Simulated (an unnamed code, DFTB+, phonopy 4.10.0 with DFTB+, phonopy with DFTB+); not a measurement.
# LiPb (Pm-3m): cheap methods against DFT phonons, part 3 of 3

What does a cheap method lose on the vibrations of LiPb (Pm-3m)?

unnamed code; DFT PBEsol, scalar-relativistic, plane waves, PAW (first level; the others are named where they enter).

So far, highest frequency (cm⁻¹): step 7 (from forces to phonons, DFTB+ GFN1-xTB) 319; step 11 (cell volume +19.0 %) 191.

The database entry behind the starting cell is an old determination (1941), so it need not match the best structure at ambient conditions.

### 12. Side by side: unnamed-code PBEsol and DFTB+ GFN1-xTB (own cell) (continued)

The 12 of 21 modes that differ most. Frequencies side by side:

| q (reciprocal lattice) | mode | unnamed-code PBEsol (cm⁻¹) | DFTB+ GFN1-xTB (own cell) (cm⁻¹) |
| --- | --- | --- | --- |
| 0 0 0 | 4 | 256.5 | 167.2 |
| 0 0 0 | 5 | 256.5 | 167.2 |
| 0 0 0 | 6 | 256.5 | 167.2 |
| 0 0 0.3333 | 4 | 240.6 | 132.3 |
| 0 0 0.3333 | 5 | 240.6 | 132.3 |
| 0 0.3333 0.3333 | 4 | 250.5 | 108.1 |
| 0 0.3333 0.3333 | 5 | 250.9 | 170 |
| 0 0.3333 0.3333 | 6 | 264.1 | 182.7 |
| 0.3333 0.3333 0.3333 | 1 | 61.1 | -16.31 |
| 0.3333 0.3333 0.3333 | 4 | 242.2 | 157.8 |
| 0.3333 0.3333 0.3333 | 5 | 242.2 | 157.8 |
| 0.3333 0.3333 0.3333 | 6 | 264.1 | 169.6 |

Lines: unnamed-code PBEsol. The phonon branches at the labelled points (cm⁻¹):

| point | branch 1 | branch 2 | branch 3 | branch 4 | branch 5 | branch 6 |
| --- | --- | --- | --- | --- | --- | --- |
| Γ | 0 | 0 | 0 | 256 | 256 | 256 |
| X | 50 | 50 | 71 | 235 | 235 | 262 |
| M | 44 | 44 | 54 | 260 | 264 | 264 |
| Γ | 0 | 0 | 0 | 256 | 256 | 256 |
| R | 81 | 81 | 81 | 236 | 236 | 236 |
| X | 50 | 50 | 71 | 235 | 235 | 262 |
| R | 81 | 81 | 81 | 236 | 236 | 236 |
| M | 44 | 44 | 54 | 260 | 264 | 264 |

The same for DFTB+ GFN1-xTB (own cell):

| point | branch 1 | branch 2 | branch 3 | branch 4 | branch 5 | branch 6 |
| --- | --- | --- | --- | --- | --- | --- |
| Γ | 0 | 0 | 0 | 167 | 167 | 167 |
| X | -16 | 35 | 35 | 116 | 116 | 191 |
| M | -44 | -44 | 41 | 90 | 188 | 188 |
| Γ | 0 | 0 | 0 | 167 | 167 | 167 |
| R | 35 | 35 | 35 | 163 | 163 | 163 |
| X | -16 | 35 | 35 | 116 | 116 | 191 |
| R | 35 | 35 | 35 | 163 | 163 | 163 |
| M | -44 | -44 | 41 | 90 | 188 | 188 |

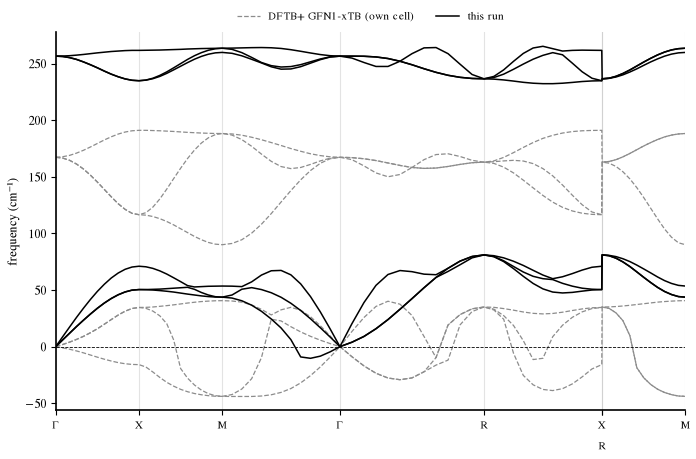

Phonon branches along the path; dashed: DFTB+ GFN1-xTB (own cell).

Differences on the mesh leave out the acoustic modes at Γ and count each listed wavevector once.

The largest difference on the solved modes is 142.4 cm⁻¹, 54 % of the first level's highest frequency, between 251 and 108 cm⁻¹ as paired by rank.

### 13. Relaxing the cell, DFTB+ GFN2-xTB

A level has its own equilibrium cell, which is sought here; levels that aren't relaxed below take the first one's cell. Extended tight binding keeps a minimal basis and fitted matrix elements, to save cost against DFT; its parameters were fitted to molecules.

This step: GFN2-xTB tight binding, periodic (DFTB+ 25.1).

relax.py

```python
import os
import numpy as np
from ase.io import read, write
from ase.units import Rydberg
from ase.calculators.dftb import Dftb
from ase.constraints import FixSymmetry
from ase.optimize import BFGS
from ase.filters import FrechetCellFilter

def calculator(label):
    return Dftb(label=label, directory=label, kpts={'size': (12, 12, 12), 'gamma': True}, Hamiltonian_='xTB', Hamiltonian_Method='GFN2-xTB', Hamiltonian_SCCTolerance=1e-8, Hamiltonian_MaxSCCIterations=200, Hamiltonian_Filling='Fermi { Temperature [K] = 1160 }', Hamiltonian_Mixer='Broyden { MixingParameter = 0.1 }')

atoms = read('POSCAR')
atoms.set_constraint(FixSymmetry(atoms))
atoms.calc = calculator('relax')
opt = BFGS(FrechetCellFilter(atoms), trajectory='relax.traj')
if not opt.run(fmax=0.002, steps=60):
    raise RuntimeError('relaxation not converged')
print('cell', atoms.cell.cellpar().round(4), 'volume per atom', round(atoms.get_volume() / len(atoms), 4))
atoms.set_constraint()
if not os.environ.get('OMPI_COMM_WORLD_RANK', '0').strip('0'):
    write('POSCAR_relaxed', atoms, format='vasp', direct=True, parallel=False)
```

POSCAR

```
Li Pb
 1.0000000000000000
     3.5150464433102764    0.0000000000000000    0.0000000000000000
     0.0000000000000000    3.5150464433102764    0.0000000000000000
     0.0000000000000000    0.0000000000000000    3.5150464433102764
 Li  Pb 
   1   1
Direct
  0.5000000000000000  0.5000000000000000  0.5000000000000000
  0.0000000000000000 -0.0000000000000000  0.0000000000000000
```

Started as:

```
$ OMP_NUM_THREADS=2 python relax.py
```

Output:

```text

```

The run was cut off at its time limit.

The time allotted to this level ran out, so this level gives no phonons.

### 14. The ladder

Results are set side by side.

No LO-TO term in any row; the CPU times of displaced-cell rows hold their relaxation where they had one. Ladder, by row:

| level | volume (Å³/atom) | highest (cm⁻¹) | mean of the real modes (cm⁻¹) | deepest imaginary point, path included (cm⁻¹; 0: none) | zero-point energy (eV/cell) | CPU time (s) |
| --- | --- | --- | --- | --- | --- | --- |
| unnamed-code PBEsol | 21.71 | 265.2 | 151.7 | -10.3 | – | 321.6 |
| DFTB+ GFN1-xTB | 21.71 | 319.2 | 166.8 | -34.2 | – | – |
| DFTB+ GFN1-xTB (own cell) | 25.83 | 191 | 113.3 | -44 | – | – |

The highest mode spans 191.0 to 319.2 cm⁻¹ over the rows.

### 15. Results

- space group after relaxation: Pm-3m
- volume per atom: 21.7 Å³
- highest optical zone-centre mode (no LO-TO term) (first level): 256.5 cm⁻¹
- lowest mode on the q mesh (acoustic ones at the zone centre apart) (first level): 31.2 cm⁻¹
- highest frequency, unnamed-code PBEsol: 265.2 cm⁻¹
- highest frequency, DFTB+ GFN1-xTB: 319.2 cm⁻¹
- highest frequency, DFTB+ GFN1-xTB (own cell): 191 cm⁻¹

In the first level's cell, DFTB+ GFN1-xTB misses unnamed-code PBEsol by 8.6 % of its highest frequency (root mean square). Each in its own relaxed cell, DFTB+ GFN1-xTB misses unnamed-code PBEsol by 31 % of its highest frequency (root mean square). With unnamed-code PBEsol, LiPb is stable on the wavevectors solved, and its spectrum reaches 265 cm⁻¹. Imaginary modes count as negative numbers here; near zero a small change of the force constants moves a frequency far, so these shares overstate differences in soft modes and another measure could rank the levels otherwise. Where modes are paired by rank, a crossing of modes can hide larger changes than these shares show. No phonons were obtained from DFTB+ GFN2-xTB. Fitted and semiempirical models are trusted only near the systems that they were fitted to. These are harmonic frequencies at zero temperature: anharmonic shifts and linewidths and thermal expansion are left out. Spin-orbit coupling is left out, which can matter for the heavy elements here. In a metal the frequencies hang on the k mesh and the smearing, most of all near Kohn anomalies.

[Host names and launcher messages were left out of these logs when they were recorded.]

[Logs are printed without paths, hosts, clocks, repeated set-up lines and the standing remarks that a program may print on its own settings, such as how far it seeks lower states.]

[Hosts, paths, dates, database ids (printed as entryN), source tags and the programs' standing remarks are cut or masked in the printed files.]
